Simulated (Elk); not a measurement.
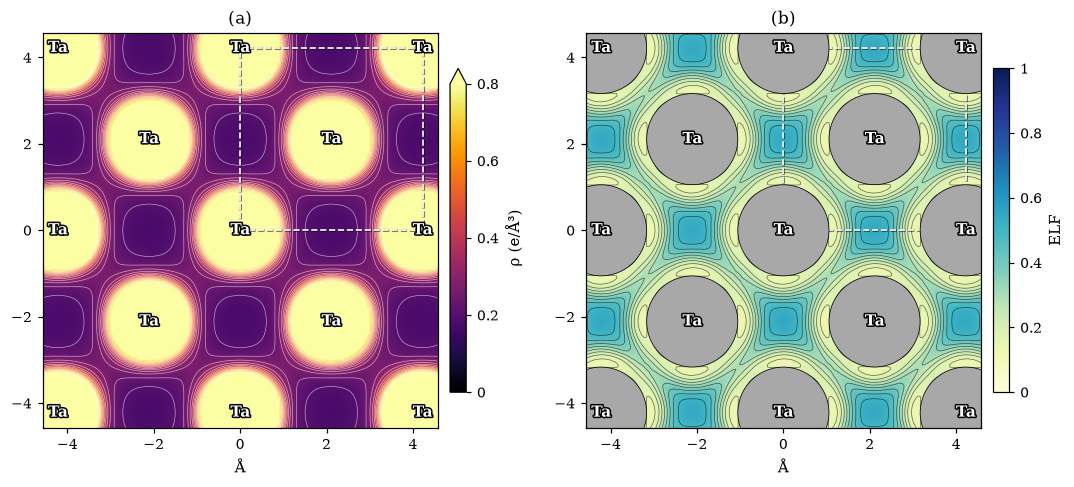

*Ta. (a) electron density; (b) electron localisation function on the (010) plane of the conventional cell. Grey discs cover the atomic cores in the ELF map.*

Space group Fm-3m.

Theory: Elk, Kohn-Sham DFT of a periodic cell, PBEsol, APW+lo converged.

> Read the bonding off the picture.

Atoms in the plane: Ta.
Ta–Ta (2.98 Å): ρ is about 0.27 e/Å³ halfway; the ELF is about 0.30 at the midpoint.
Between the atoms the lowest density in this plane is 0.17 e/Å³.

Cost: the PBEsol single point behind this took 28 s (wall time) on 2 threads of Arm Neoverse V1. The command was `OMP_NUM_THREADS=2 elk`. The host was shared with other jobs, which can slow a run.
